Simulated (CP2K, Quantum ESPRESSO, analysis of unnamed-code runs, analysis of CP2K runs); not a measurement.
# Where K_Li puts its levels in LiF (Fm-3m) (CP2K), part 2 of 2

Question: at which Fermi levels does K_Li in LiF (Fm-3m) change its charge? Model: a cell of 64 host atoms with 1 Li taken out and 1 K put in.

CP2K 2026.2; CP2K Gaussian and plane waves DFT, PBEsol, SR-DZVP basis, GTH potentials; charged supercells in a uniform background, point-charge correction with alignment at far sites; energies and band edges count from a defect-free reference that was run again at each level.

So far. Step 2 (Band edges): The gap at this level is 8.50 eV.

## Step 3: Relaxing each charge state (continued)

Level of this step: CP2K Gaussian and plane waves DFT, PBEsol, SR-DZVP basis, GTH potentials; relaxation of all atoms of a defect supercell at fixed charge in a uniform background (CP2K).

Step by step (22 of 35):

| step | energy less that of the first step (eV) |
| --- | --- |
| 0 | 0.0000 |
| 2 | -0.7779 |
| 3 | -0.8690 |
| 5 | -0.9211 |
| 6 | -0.8428 |
| 8 | -0.6990 |
| 10 | -0.8034 |
| 11 | -0.9362 |
| 13 | -0.9501 |
| 15 | -0.9523 |
| 16 | 0.1987 |
| 18 | -0.8853 |
| 19 | -0.9650 |
| 21 | -0.9392 |
| 23 | -0.9012 |
| 24 | -0.6402 |
| 26 | -0.0848 |
| 28 | -0.9041 |
| 29 | -0.9627 |
| 31 | -0.9858 |
| 32 | -0.9889 |
| 34 | -0.9805 |

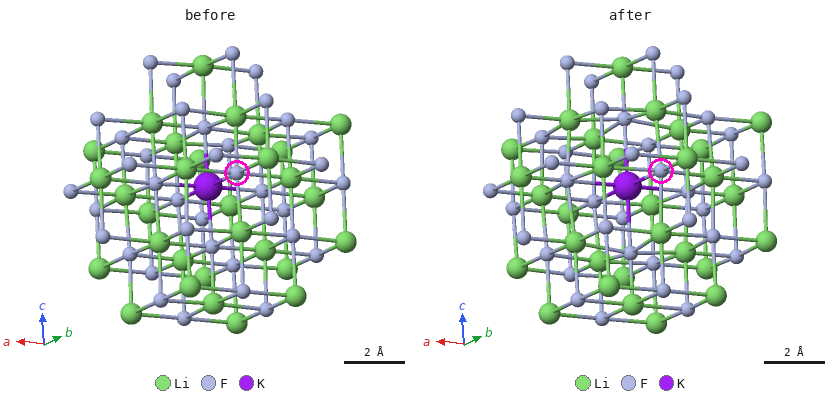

Before and after: the atoms that start within 5 Å of the centre. F62, which moves most, is ringed if it is among them.

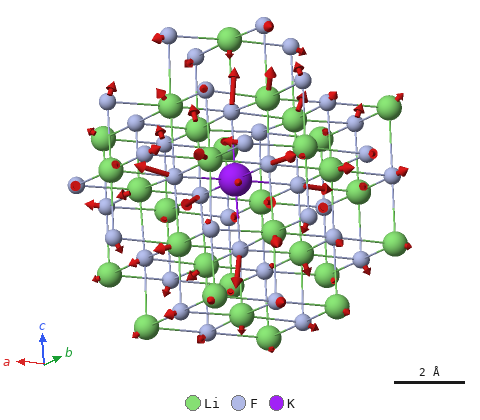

Displacements in the relaxation near the centre, exaggerated, the mean shift taken out; the longest in the cell stands for 0.33 Å.

The atoms that moved most (Å, the mean shift of all atoms taken out):

| atom | dx | dy | dz | length |
| --- | --- | --- | --- | --- |
| F62 | -0.012 | 0.334 | -0.014 | 0.334 |
| F63 | 0.284 | -0.008 | 0.058 | 0.290 |
| F61 | -0.023 | 0.024 | 0.283 | 0.285 |
| F46 | -0.027 | -0.281 | -0.011 | 0.282 |
| F53 | 0.056 | 0.026 | -0.260 | 0.268 |
| F31 | -0.246 | -0.006 | -0.010 | 0.247 |
| Li58 | 0.043 | 0.135 | 0.143 | 0.201 |
| Li60 | 0.155 | 0.108 | 0.003 | 0.188 |

Neighbours of K57 at the end:

| atom | distance (Å) |
| --- | --- |
| F63 | 2.310 |
| F53 | 2.311 |
| F61 | 2.311 |
| F46 | 2.311 |
| F62 | 2.312 |
| F31 | 2.314 |
| Li50 | 2.980 |
| Li60 | 2.981 |
| Li42 | 2.982 |
| Li59 | 2.982 |
| Li19 | 2.984 |
| Li34 | 2.985 |
| Li27 | 2.985 |
| Li28 | 2.985 |
| Li51 | 2.986 |
| Li44 | 2.986 |

Energies on the run's own zero. States near gap, by row:

| spin | k | band | energy (eV) | filled by count |
| --- | --- | --- | --- | --- |
| up | 0 | 160 | -0.5686 | 1 |
| up | 0 | 161 | -0.407 | 1 |
| up | 0 | 162 | -0.4068 | 1 |
| up | 0 | 163 | -0.4062 | 1 |
| up | 0 | 164 | 8.051 | 1 |
| up | 0 | 165 | 10.12 | 0 |
| up | 0 | 166 | 10.3 | 0 |
| up | 0 | 167 | 10.35 | 0 |
| up | 0 | 168 | 10.35 | 0 |
| down | 0 | 159 | -0.5624 | 1 |
| down | 0 | 160 | -0.5611 | 1 |
| down | 0 | 161 | -0.4005 | 1 |
| down | 0 | 162 | -0.4003 | 1 |
| down | 0 | 163 | -0.3998 | 1 |
| down | 0 | 164 | 8.158 | 0 |
| down | 0 | 165 | 10.21 | 0 |
| down | 0 | 166 | 10.42 | 0 |
| down | 0 | 167 | 10.45 | 0 |

The states that were run, at the zone centre alone, on 1 thread of Arm Neoverse V1, shared host:

| charge | moment (μB) | outcome | structures computed | largest displacement of a host atom from its site (Å) | lowest empty less highest filled level (eV) |
| --- | --- | --- | --- | --- | --- |
| 0 | 0 | converged | 16 | 0.27 | 8.55 |
| +1 | 1 | not converged | - | - | - |
| −1 | 1 | converged | 35 | 0.27 | 0.11 |

Against the host's sites the lattice moves most at charge −1 (0.27 Å); the smallest move among the states is 0.27 Å.

## Step 4: Corrections and levels

A charged cell interacts with its images and the background. The point-charge term, screened by the static dielectric constant, takes that out, and the potential far from the defect is aligned with the host's. Chemical potentials: F (F2 molecule), K (bcc) and Li (bcc), run alike.

By state, in eV; the first energy still holds the atoms taken out or put in:

| charge | moment (μB) | energy over the host, electrons at the valence top | point-charge term | potential shift at far sites | its spread | correction |
| --- | --- | --- | --- | --- | --- | --- |
| −1 | 1 | -554.057 | 0.266 | 0.305 | 0.062 | -0.039 |
| 0 | 0 | -562.862 | 0.000 | - | - | 0.000 |

Potentials at atomic sites for charge −1, some of the atoms; distances and the model charge refer to the site on which the defect was built:

| atom | distance from that site (Å) | potential less the host's (eV) | point-charge model (eV) |
| --- | --- | --- | --- |
| F46 | 2.298 | 0.074 | 0.169 |
| Li19 | 2.967 | 0.206 | 0.033 |
| Li28 | 2.985 | 0.204 | 0.030 |
| F48 | 3.512 | 0.219 | -0.035 |
| F32 | 3.544 | 0.228 | -0.038 |
| F14 | 4.578 | 0.158 | -0.068 |
| F29 | 4.589 | 0.179 | -0.069 |
| Li3 | 4.988 | 0.243 | -0.099 |
| Li35 | 4.998 | 0.242 | -0.100 |
| Li17 | 5.758 | 0.124 | -0.109 |
| F13 | 6.114 | 0.244 | -0.130 |

Over the charge states the far sites scatter by a standard deviation of up to 0.06 eV about the model once its mean shift is taken off, which is the uncertainty of the alignment.

Limit set by the element alone; other compounds of these elements are not counted. Chemical potentials from the elements' reference states: F 0.00 eV, Li -5.92 eV, K 0.00 eV. Formation energy by charge state (F-rich; gap 8.50 eV):

| charge | at valence top (eV) | at conduction bottom (eV) | correction included (eV) |
| --- | --- | --- | --- |
| 0 | -3.52 | -3.52 | 0.00 |
| −1 | 5.25 | -3.25 | -0.04 |

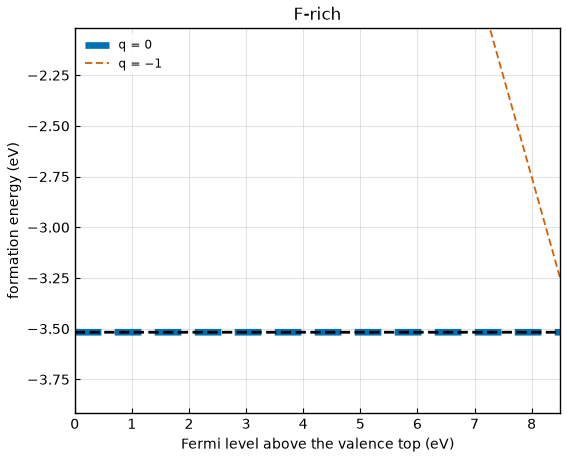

Formation energy against Fermi level; the thick line follows the lowest charge state.

Limit set by the element alone; other compounds of these elements are not counted. Chemical potentials from the elements' reference states: Li 0.00 eV, F -5.92 eV, K 0.00 eV. Formation energies (Li-rich), with the Fermi level at the valence top and at the conduction bottom (gap 8.50 eV):

| charge | at valence top (eV) | at conduction bottom (eV) | correction included (eV) |
| --- | --- | --- | --- |
| 0 | 2.41 | 2.41 | 0.00 |
| −1 | 11.17 | 2.67 | -0.04 |

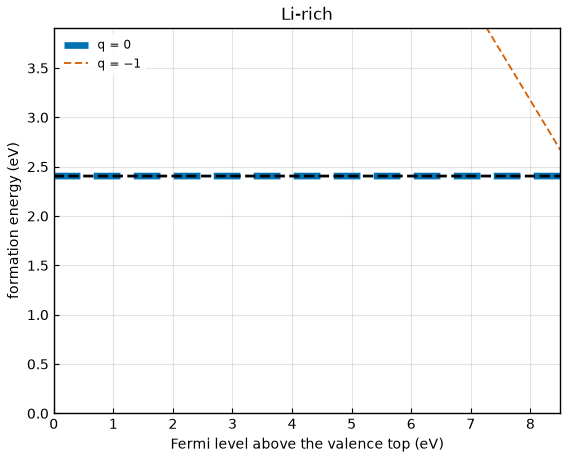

Formation energy against Fermi level; the thick line follows the lowest charge state.

So at this level: (0/−1) at 8.77 eV (8.81 without the correction), in a gap of 8.50 eV. (0/−1) lies outside the gap, so the charge beyond is not the lowest at any Fermi level in the gap, within the error of the correction. At charge −1, 46 % of the majority spin lies within 4 Å of the centre, against 39 % for an even spread, which points to a carrier spread as in a band; the levels next to it are then no levels of a bound state. At the zone centre alone a defect band is sampled at one point, which in cells of this size can move these levels by tenths of an eV or more.

Charge transition levels, in eV, zero at the valence-band top of the host:

|  | conduction bottom | valence top |
| --- | --- | --- |
| K_Li | 8.50 | 0.00 |

|  | level | energy (eV) |
| --- | --- | --- |
| K_Li | (0/−1) | 8.77 |

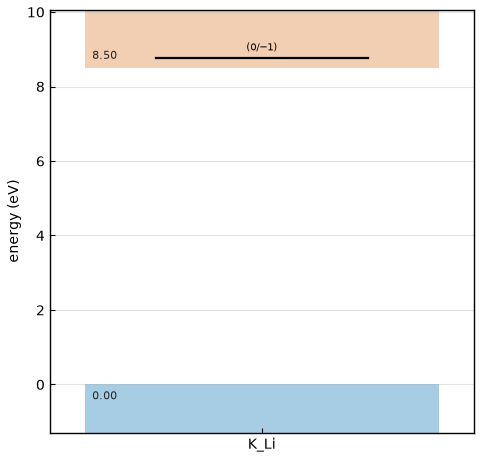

Charge transition levels. Shaded: valence and conduction bands.

## Step 5: Results

```
gap of the host (CP2K, PBEsol) : 8.50 eV
```

At the level trusted most (CP2K, PBEsol, SR-DZVP, Γ) no transition falls inside the gap of 8.50 eV: charge 0 is lowest across it. Charge +1 was not obtained at that level, so the range of the outermost state is not bounded on that side. Of the charges placed (−1 and 0), 0 is the lowest from 0.02 eV above the valence top to 0.02 eV below the conduction bottom, a gap of 8.50 eV. (0/−1) reaches a band edge before or after the correction; the carrier may then sit in a band, where the point-charge correction doesn't apply and the value depends on how these k-points fill the band, which is not corrected here. Run too, but set aside: CP2K, HSE06, UZH-DZVP, ADMM, Γ (with potassium this set-up gives total energies about 60 eV a K atom above the first level, unlike all other elements run alike, and the cause was not found). CP2K warns that the screened exchange reaches further than half the cell and that total energies may suffer; neither this nor the small auxiliary basis was tested against a larger cell or plane waves, so the hybrid's gap and levels are rough. Not obtained: charge +1 with moment 1 μB (not converged). Only the charges −1 and 0 were placed; others may be stable too. Compounds of K with the host's elements are not counted; they lower the chemical potential of the dopant and raise these formation energies. Limits: sampling at the zone centre alone can move energies of charged and open-shell states by tenths of an eV or more in cells of this size; the images are only 8.2 Å apart; PBEsol makes the gap too small and tends to spread out bound carriers; where a gas molecule sets a chemical potential or the host's formation energy, its binding is uncorrected.

[Logs are printed without paths, hosts, clocks, repeated set-up lines and the standing remarks that a program may print on its own settings, such as how far it seeks lower states.]

[Hosts, paths, dates, database ids (printed as entryN), source tags and the programs' standing remarks are cut or masked in the printed files.]

[For some hosts the program warned that the k-mesh of the response run may be too coarse for force constants and the static dielectric constant; such warnings are not shown here.]

[Charge tables in the logs are Mulliken or Hirshfeld populations, whose sizes and signs can differ; where basis functions stand at a vacancy, SIESTA counts their charge against the missing atom's valence.]

[In relaxation paths of CP2K, step 0 can be the structure after the first move, since the trajectory file begins there, and the last row can be the final structure solved once more.]

[This study's Quantum ESPRESSO runs used version 7.5.]
